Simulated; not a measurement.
# Counting the atoms in a cell of BaPd₂As₂

BaPd₂As₂ (space group P4/mmm, No. 123), a = 4.254 Å and c = 5.674 Å. This is the relaxed structure, by LDA.

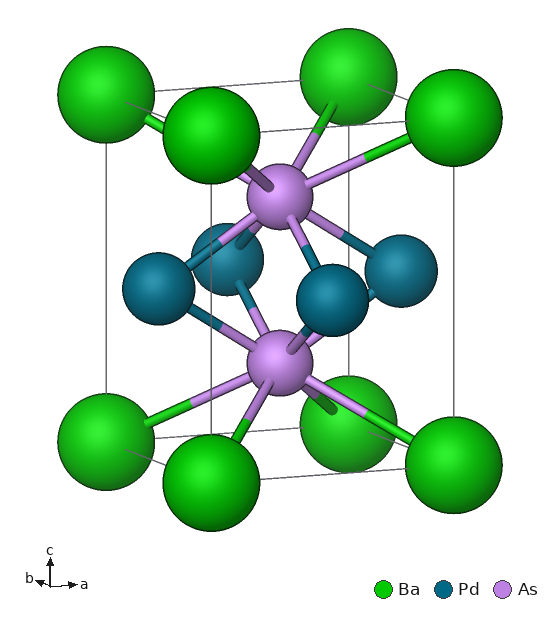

The picture shows more atoms than one cell owns: a corner is shared by eight cells, an edge by four and a face by two. That gives:

| element | place | drawn | share of each | atoms |
| --- | --- | --- | --- | --- |
| Ba | at a corner | 8 | 1/8 | 1 |
| Pd | on a face | 4 | 1/2 | 2 |
| As | inside | 2 | 1 | 2 |

So the cell holds 1 Ba, 2 Pd and 2 As, which is one formula unit of BaPd₂As₂.

Its volume is 102.70 Å³ and the atoms in it weigh 500.01 u, so the density is 500.01 × 1.6605 / 102.70 = 8.08 g/cm³.

Run time: 50 s on 8 threads of Arm Neoverse N1, shared host (cell relaxation, LDA, BaAs2Pd2, 5 atoms, k-mesh 10×10×8, cutoff 420 eV).
